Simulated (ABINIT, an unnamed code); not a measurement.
# Lattice dynamics of Gd (Gadolinium) in two programs, part 3 of 4

Aim: the phonon dispersion of Gd (Gadolinium), checked by a second program.

ABINIT 10.8.3; DFT PBE, scalar-relativistic, plane waves, PseudoDojo norm-conserving, 4f in core pseudopotentials.

So far. Step 4 (Ground state): The cell stands at -0.22 GPa: the relaxation ran with a smoothed and higher cutoff, and the difference is a stress of the finite basis. Step 5 (Zone-centre response): The acoustic modes at Γ come out as far as 2.9 cm⁻¹ from zero, where they should vanish, a small numerical error. The relaxed cell has a = 3.636, c = 5.734 Å (conventional setting).

**7. Interpolated phonon bands**

anaddb transforms the dynamical matrices to force constants and back along the path; points of the mesh come back as solved, but for the sum rule and, in polar crystals, the LO-TO term at Γ; the rest is interpolation.

The input, anaddb.abi:

```
ddb_filepath "all_DDB"
output_file "anaddb.abo"
outdata_prefix "anaddb"
ifcflag 1
ngqpt 3 3 2
nqshft 1
q1shft 0.0 0.0 0.0
asr 1
chneut 0
dipdip 0
dipquad 0
quadquad 0
enunit 0
eivec 0
nph1l 93
qph1l 
    0.0 0.0 0.0 1.0
    0.05 0.0 0.0 1.0
    0.1 0.0 0.0 1.0
    0.15 0.0 0.0 1.0
    0.2 0.0 0.0 1.0
    0.25 0.0 0.0 1.0
    0.3 0.0 0.0 1.0
    0.35 0.0 0.0 1.0
    0.4 0.0 0.0 1.0
    0.45 0.0 0.0 1.0
    0.5 0.0 0.0 1.0
    0.48333333 0.03333333 0.0 1.0
    0.46666667 0.06666667 0.0 1.0
    0.45 0.1 0.0 1.0
    0.43333333 0.13333333 0.0 1.0
    0.41666667 0.16666667 0.0 1.0
    0.4 0.2 0.0 1.0
    0.38333333 0.23333333 0.0 1.0
    0.36666667 0.26666667 0.0 1.0
    0.35 0.3 0.0 1.0
    0.33333333 0.33333333 0.0 1.0
    0.3 0.3 0.0 1.0
    0.26666667 0.26666667 0.0 1.0
    0.23333333 0.23333333 0.0 1.0
    0.2 0.2 0.0 1.0
    0.16666667 0.16666667 0.0 1.0
    0.13333333 0.13333333 0.0 1.0
    0.1 0.1 0.0 1.0
    0.06666667 0.06666667 0.0 1.0
    0.03333333 0.03333333 0.0 1.0
    0.0 0.0 0.0 1.0
    0.0 0.0 0.05 1.0
    0.0 0.0 0.1 1.0
    0.0 0.0 0.15 1.0
    0.0 0.0 0.2 1.0
    0.0 0.0 0.25 1.0
    0.0 0.0 0.3 1.0
    0.0 0.0 0.35 1.0
    0.0 0.0 0.4 1.0
    0.0 0.0 0.45 1.0
    0.0 0.0 0.5 1.0
    0.05 0.0 0.5 1.0
    0.1 0.0 0.5 1.0
    0.15 0.0 0.5 1.0
    0.2 0.0 0.5 1.0
    0.25 0.0 0.5 1.0
    0.3 0.0 0.5 1.0
    0.35 0.0 0.5 1.0
    0.4 0.0 0.5 1.0
    0.45 0.0 0.5 1.0
    0.5 0.0 0.5 1.0
    0.48333333 0.03333333 0.5 1.0
    0.46666667 0.06666667 0.5 1.0
    0.45 0.1 0.5 1.0
    0.43333333 0.13333333 0.5 1.0
    0.41666667 0.16666667 0.5 1.0
    0.4 0.2 0.5 1.0
    0.38333333 0.23333333 0.5 1.0
    0.36666667 0.26666667 0.5 1.0
    0.35 0.3 0.5 1.0
    0.33333333 0.33333333 0.5 1.0
    0.3 0.3 0.5 1.0
    0.26666667 0.26666667 0.5 1.0
    0.23333333 0.23333333 0.5 1.0
    0.2 0.2 0.5 1.0
    0.16666667 0.16666667 0.5 1.0
    0.13333333 0.13333333 0.5 1.0
    0.1 0.1 0.5 1.0
    0.06666667 0.06666667 0.5 1.0
    0.03333333 0.03333333 0.5 1.0
    0.0 0.0 0.5 1.0
    0.5 0.0 0.5 1.0
    0.5 0.0 0.45 1.0
    0.5 0.0 0.4 1.0
    0.5 0.0 0.35 1.0
    0.5 0.0 0.3 1.0
    0.5 0.0 0.25 1.0
    0.5 0.0 0.2 1.0
    0.5 0.0 0.15 1.0
    0.5 0.0 0.1 1.0
    0.5 0.0 0.05 1.0
    0.5 0.0 0.0 1.0
    0.33333333 0.33333333 0.5 1.0
    0.33333333 0.33333333 0.45 1.0
    0.33333333 0.33333333 0.4 1.0
    0.33333333 0.33333333 0.35 1.0
    0.33333333 0.33333333 0.3 1.0
    0.33333333 0.33333333 0.25 1.0
    0.33333333 0.33333333 0.2 1.0
    0.33333333 0.33333333 0.15 1.0
    0.33333333 0.33333333 0.1 1.0
    0.33333333 0.33333333 0.05 1.0
    0.33333333 0.33333333 0.0 1.0
```

The input, mrgddb.in:

```
all_DDB
merged
6
dfpt_gammao_DDB
dfpt_qo_DS1_DDB
dfpt_qo_DS2_DDB
dfpt_qo_DS3_DDB
dfpt_qo_DS4_DDB
dfpt_qo_DS5_DDB
```

Command:

```
$ mrgddb < mrgddb.in > mrgddb.log
$ OMP_NUM_THREADS=1 anaddb anaddb.abi > anaddb.log
```

anaddb.abo, the main output file:

```text
[banners, grids, parts of the stress and lines that vanish by symmetry left out]
-outvars_anaddb: echo values of input variables ----------------------

 Flags :
[...]
Phonon wavevector (reduced coordinates) :  0.00000  0.00000  0.00000
 Phonon energies in Hartree :
[...]
Phonon frequencies in cm-1    :
-  0.000000E+00  0.000000E+00  0.000000E+00  5.811402E+01  5.811402E+01
-  9.867452E+01
[...]
Phonon wavevector (reduced coordinates) :  0.05000  0.00000  0.00000
 Phonon energies in Hartree :
[...]
Phonon frequencies in cm-1    :
-  8.565611E+00  9.003918E+00  1.467809E+01  5.903335E+01  5.945012E+01
-  9.867911E+01
[...]
Phonon wavevector (reduced coordinates) :  0.10000  0.00000  0.00000
 Phonon energies in Hartree :
[...]
Phonon frequencies in cm-1    :
-  1.699869E+01  1.764500E+01  2.903396E+01  6.166430E+01  6.314983E+01
-  9.867895E+01
[...]
Phonon wavevector (reduced coordinates) :  0.15000  0.00000  0.00000
 Phonon energies in Hartree :
[...]
Phonon frequencies in cm-1    :
-  2.514910E+01  2.561841E+01  4.274361E+01  6.565657E+01  6.846692E+01
-  9.863949E+01
[...]
Phonon wavevector (reduced coordinates) :  0.20000  0.00000  0.00000
 Phonon energies in Hartree :
[...]
Phonon frequencies in cm-1    :
-  3.271479E+01  3.283916E+01  5.548323E+01  7.051239E+01  7.455293E+01
-  9.852343E+01
[...]
Phonon wavevector (reduced coordinates) :  0.25000  0.00000  0.00000
 Phonon energies in Hartree :
[...]
Phonon frequencies in cm-1    :
-  3.881883E+01  3.986508E+01  6.693648E+01  7.567816E+01  8.067256E+01
-  9.831077E+01
  Phonon wavevector (reduced coordinates) :  0.30000  0.00000  0.00000
 Phonon energies in Hartree :
[...]
Phonon frequencies in cm-1    :
-  4.387517E+01  4.600871E+01  7.680732E+01  8.062807E+01  8.626248E+01
-  9.801217E+01
  Phonon wavevector (reduced coordinates) :  0.35000  0.00000  0.00000
 Phonon energies in Hartree :
[...]
Phonon frequencies in cm-1    :
-  4.785148E+01  5.105539E+01  8.483741E+01  8.491948E+01  9.091197E+01
-  9.767080E+01
  Phonon wavevector (reduced coordinates) :  0.40000  0.00000  0.00000
 Phonon energies in Hartree :
[...]
Phonon frequencies in cm-1    :
-  5.071954E+01  5.481362E+01  8.821490E+01  9.082903E+01  9.432032E+01
-  9.735215E+01
  Phonon wavevector (reduced coordinates) :  0.45000  0.00000  0.00000
 Phonon energies in Hartree :
[...]
Phonon frequencies in cm-1    :
-  5.245320E+01  5.713277E+01  9.028193E+01  9.467472E+01  9.624989E+01
-  9.712556E+01
  Phonon wavevector (reduced coordinates) :  0.50000  0.00000  0.00000
 Phonon energies in Hartree :
[...]
Phonon frequencies in cm-1    :
-  5.303341E+01  5.791681E+01  9.098565E+01  9.627211E+01  9.659995E+01
-  9.704353E+01
  Phonon wavevector (reduced coordinates) :  0.48333  0.03333  0.00000
 Phonon energies in Hartree :
[...]
Phonon frequencies in cm-1    :
-  5.344565E+01  5.802606E+01  9.040603E+01  9.614405E+01  9.670668E+01
-  9.691263E+01
  Phonon wavevector (reduced coordinates) :  0.46667  0.06667  0.00000
 Phonon energies in Hartree :
[...]
Phonon frequencies in cm-1    :
-  5.464301E+01  5.836414E+01  8.895896E+01  9.570913E+01  9.576891E+01
-  9.757910E+01
  Phonon wavevector (reduced coordinates) :  0.45000  0.10000  0.00000
 Phonon energies in Hartree :
[...]
Phonon frequencies in cm-1    :
-  5.651587E+01  5.895985E+01  8.703936E+01  9.408941E+01  9.517348E+01
-  9.826352E+01
[...]
Phonon wavevector (reduced coordinates) :  0.10000  0.00000  0.50000
 Phonon energies in Hartree :
[...]
Phonon frequencies in cm-1    :
-  4.687613E+01  4.687613E+01  4.946369E+01  4.946369E+01  8.117782E+01
-  8.117782E+01
  Phonon wavevector (reduced coordinates) :  0.15000  0.00000  0.50000
 Phonon energies in Hartree :
[...]
Phonon frequencies in cm-1    :
-  5.061790E+01  5.061790E+01  5.484486E+01  5.484486E+01  8.245283E+01
-  8.245283E+01
  Phonon wavevector (reduced coordinates) :  0.20000  0.00000  0.50000
 Phonon energies in Hartree :
[...]
Phonon frequencies in cm-1    :
-  5.497132E+01  5.497132E+01  5.944213E+01  5.944213E+01  8.510719E+01
-  8.510719E+01
  Phonon wavevector (reduced coordinates) :  0.25000  0.00000  0.50000
 Phonon energies in Hartree :
[...]
Phonon frequencies in cm-1    :
-  5.942557E+01  5.942557E+01  6.220468E+01  6.220468E+01  8.934551E+01
-  8.934551E+01
  Phonon wavevector (reduced coordinates) :  0.30000  0.00000  0.50000
 Phonon energies in Hartree :
[...]
Phonon frequencies in cm-1    :
-  6.331018E+01  6.331018E+01  6.356848E+01  6.356848E+01  9.444209E+01
-  9.444209E+01
  Phonon wavevector (reduced coordinates) :  0.35000  0.00000  0.50000
 Phonon energies in Hartree :
[...]
Phonon frequencies in cm-1    :
-  6.347306E+01  6.347306E+01  6.708670E+01  6.708670E+01  9.934198E+01
-  9.934198E+01
[...]
Phonon wavevector (reduced coordinates) :  0.33333  0.33333  0.05000
 Phonon energies in Hartree :
[...]
Phonon frequencies in cm-1    :
-  6.889578E+01  6.889578E+01  7.732390E+01  7.732390E+01  9.034029E+01
-  9.994544E+01
  Phonon wavevector (reduced coordinates) :  0.33333  0.33333  0.00000
 Phonon energies in Hartree :
[...]
Phonon frequencies in cm-1    :
-  7.291575E+01  7.291575E+01  7.338608E+01  7.338608E+01  9.028286E+01
-  1.000075E+02
-
```

Numbers from this step:

| Item | Value |
| --- | --- |
| lowest frequency on the path | 0 cm⁻¹ |

Anaddb. Phonon branches along the path, in cm⁻¹:

| point | branch 1 | branch 2 | branch 3 | branch 4 | branch 5 | branch 6 |
| --- | --- | --- | --- | --- | --- | --- |
| Γ | 0 | 0 | 0 | 58 | 58 | 99 |
| M | 53 | 58 | 91 | 96 | 97 | 97 |
| K | 73 | 73 | 73 | 73 | 90 | 100 |
| Γ | 0 | 0 | 0 | 58 | 58 | 99 |
| A | 43 | 43 | 43 | 43 | 81 | 81 |
| L | 63 | 63 | 72 | 72 | 107 | 107 |
| H | 43 | 43 | 95 | 95 | 99 | 99 |
| A | 43 | 43 | 43 | 43 | 81 | 81 |
| jump to L | 63 | 63 | 72 | 72 | 107 | 107 |
| M | 53 | 58 | 91 | 96 | 97 | 97 |
| jump to H | 43 | 43 | 95 | 95 | 99 | 99 |
| K | 73 | 73 | 73 | 73 | 90 | 100 |

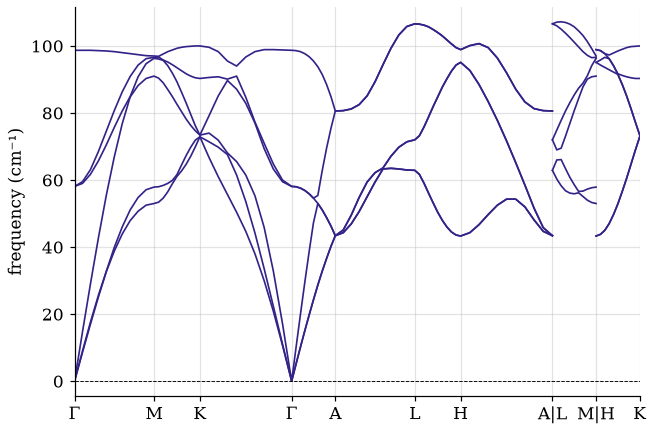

Phonon branches along the path.

All branches are real along the path.

**8. Density of states**

Sums over the zone need many more wavevectors than were solved, so the interpolation is sampled on a dense mesh.

The input, anaddb.abi:

```
ddb_filepath "all_DDB"
output_file "anaddb.abo"
outdata_prefix "anaddb"
ifcflag 1
ngqpt 3 3 2
nqshft 1
q1shft 0.0 0.0 0.0
asr 1
chneut 0
dipdip 0
dipquad 0
quadquad 0
prtdos 2
ng2qpt 14 14 8
dosdeltae 4.5563e-06
ntemper 11
temperinc 100.0
tempermin 0.0
```

Command:

```
$ OMP_NUM_THREADS=1 anaddb anaddb.abi > anaddb.log
```

anaddb.abo, the main output file:

```text
-outvars_anaddb: echo values of input variables ----------------------

 Flags :
     ifcflag         1
 Miscellaneous information :
         asr         1
      chneut         0
 Interatomic Force Constants Inputs :
      dipdip         0
     dipquad         0
    quadquad         0
      ifcana         0
      ifcout         0
 Description of grid 1 :
        brav         1
       ngqpt         3         3         2
      nqshft         1
      q1shft
                     0.00000000E+00  0.00000000E+00  0.00000000E+00
 Phonon DOS information :
   dosdeltae  4.55630000E-06
    dossmear  4.55633525E-06
 Description of grid 2 (Fourier interp. or BZ sampling):
      ng2qpt        14        14         8
      ngrids         4
      q2shft         0.00000000E+00  0.00000000E+00  0.00000000E+00

================================================================================

 read the DDB information and perform some checks

  ==== Info on the Cryst% object ====
 Real(R)+Recip(G) space primitive vectors, cartesian coordinates (Bohr,Bohr^-1):
 R(1)=  6.8710727  0.0000000  0.0000000  G(1)=  0.1455377  0.0840262  0.0000000
 R(2)= -3.4355364  5.9505235  0.0000000  G(2)=  0.0000000  0.1680524  0.0000000
 R(3)=  0.0000000  0.0000000 10.8352644  G(3)=  0.0000000  0.0000000  0.0922912
 Unit cell volume ucvol=  4.4301582E+02 bohr^3
 Angles (23,13,12)=  9.00000000E+01  9.00000000E+01  1.20000000E+02 degrees
 Time-reversal symmetry is present
 Reduced atomic positions [iatom, xred, symbol]:
    1)    0.3333333  0.6666667  0.2500000  Gd
    2)    0.6666667  0.3333333  0.7500000  Gd

 DDB file with 6 blocks has been read.

================================================================================

 Calculation of the interatomic forces

       Homogeneous q point set in the B.Z.
 Grid q points  :       18
  1)   0.00000000E+00  0.00000000E+00  0.00000000E+00
  2)   3.33333333E-01  0.00000000E+00  0.00000000E+00
  3)  -3.33333333E-01  0.00000000E+00  0.00000000E+00
  4)   0.00000000E+00  3.33333333E-01  0.00000000E+00
  5)   3.33333333E-01  3.33333333E-01  0.00000000E+00
  6)  -3.33333333E-01  3.33333333E-01  0.00000000E+00
  7)   0.00000000E+00 -3.33333333E-01  0.00000000E+00
  8)   3.33333333E-01 -3.33333333E-01  0.00000000E+00
  9)  -3.33333333E-01 -3.33333333E-01  0.00000000E+00
 10)   0.00000000E+00  0.00000000E+00  5.00000000E-01
 11)   3.33333333E-01  0.00000000E+00  5.00000000E-01
 12)  -3.33333333E-01  0.00000000E+00  5.00000000E-01
 13)   0.00000000E+00  3.33333333E-01  5.00000000E-01
 14)   3.33333333E-01  3.33333333E-01  5.00000000E-01
 15)  -3.33333333E-01  3.33333333E-01  5.00000000E-01
 16)   0.00000000E+00 -3.33333333E-01  5.00000000E-01
 17)   3.33333333E-01 -3.33333333E-01  5.00000000E-01
 18)  -3.33333333E-01 -3.33333333E-01  5.00000000E-01

 The interatomic forces have been obtained

================================================================================

 Calculation of phonon density of states

 Average speed of sound partial sums:     0.9003410225E-03 (at units)
-                                   =           1.9697 [km/s]

 Debye frequency from partial sums:     0.4603459038E-03 (Ha)
-                                 =     0.3028930541E+01 (THz)
-Debye temperature from partial sums:     0.1453657392E+03 (K)

 Average speed of sound:     0.9160069961E-03 (at units)
-                      =           2.0039 [km/s]

 Debye frequency from DOS:     0.4683559429E-03 (Ha)
-                        =     0.3081634067E+01 (THz)
-Debye temperature from DOS:     0.1478951095E+03 (K)

-
```

This step gave:

```yaml
share_of_modes_beyond_3i_cm_minus1_on_the_dense_interpolated_mesh: 0
zero_point_energy_per_atom: 13.69 meV
heat_capacity_at_300_k: 24.67 J/(mol atoms K)
vibrational_entropy_at_300_k: 52.15 J/(mol atoms K)
```

The phonon density of states has structure finer than the step of the table below, so its rows give means over 10 cm⁻¹, whole bins alone (the curve runs from -30 to 130 cm⁻¹). Peaks (cm⁻¹: height): 48.0: 0.114, 98.0: 0.260.

Tetrahedra. Table of phonon density of states by wavenumber; means over each step:

| wavenumber (cm⁻¹) | phonon density of states (1/cm⁻¹/cell) |
| --- | --- |
| 0 | 2.4e-5 |
| 10 | 6.9e-4 |
| 20 | 0.00348 |
| 30 | 0.00993 |
| 40 | 0.0259 |
| 50 | 0.0995 |
| 60 | 0.0869 |
| 70 | 0.0713 |
| 80 | 0.0872 |
| 90 | 0.0925 |
| 100 | 0.120 |
| 110 | 0.00462 |
| 120 | 0 |

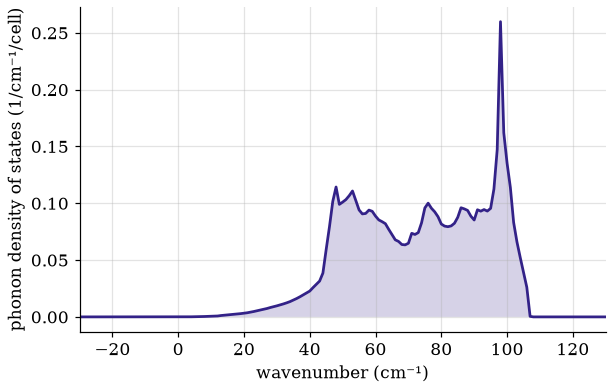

Phonon density of states, plotted against wavenumber.

Harmonic thermodynamic functions per atom, summed over the density of states scaled to three modes an atom; melting is ignored. Thermodynamic functions:

| T (K) | F_vib (meV/atom) | S (J/mol-atom/K) | C_V (J/mol-atom/K) |
| --- | --- | --- | --- |
| 0 | 13.69 | 0 | 0 |
| 50 | 11.61 | 11.7 | 17.28 |
| 100 | 1.63 | 25.82 | 22.61 |
| 200 | -34.5 | 42.21 | 24.33 |
| 300 | -83.74 | 52.15 | 24.67 |
| 400 | -141.7 | 59.27 | 24.79 |
| 500 | -206.1 | 64.81 | 24.84 |
| 600 | -275.6 | 69.34 | 24.87 |
| 700 | -349.6 | 73.17 | 24.89 |
| 800 | -427.1 | 76.5 | 24.9 |
| 900 | -508 | 79.43 | 24.91 |
| 1000 | -591.7 | 82.06 | 24.92 |

At 300 K the heat capacity has reached 99 % of the Dulong-Petit value.

[end of part 3 of 4]

[Host names and launcher messages were left out of these logs when they were recorded.]

[Logs are printed without paths, hosts, clocks, repeated set-up lines and the standing remarks that a program may print on its own settings, such as how far it seeks lower states.]

[Hosts, paths, dates, database ids (printed as entryN), source tags and the programs' standing remarks are cut or masked in the printed files.]
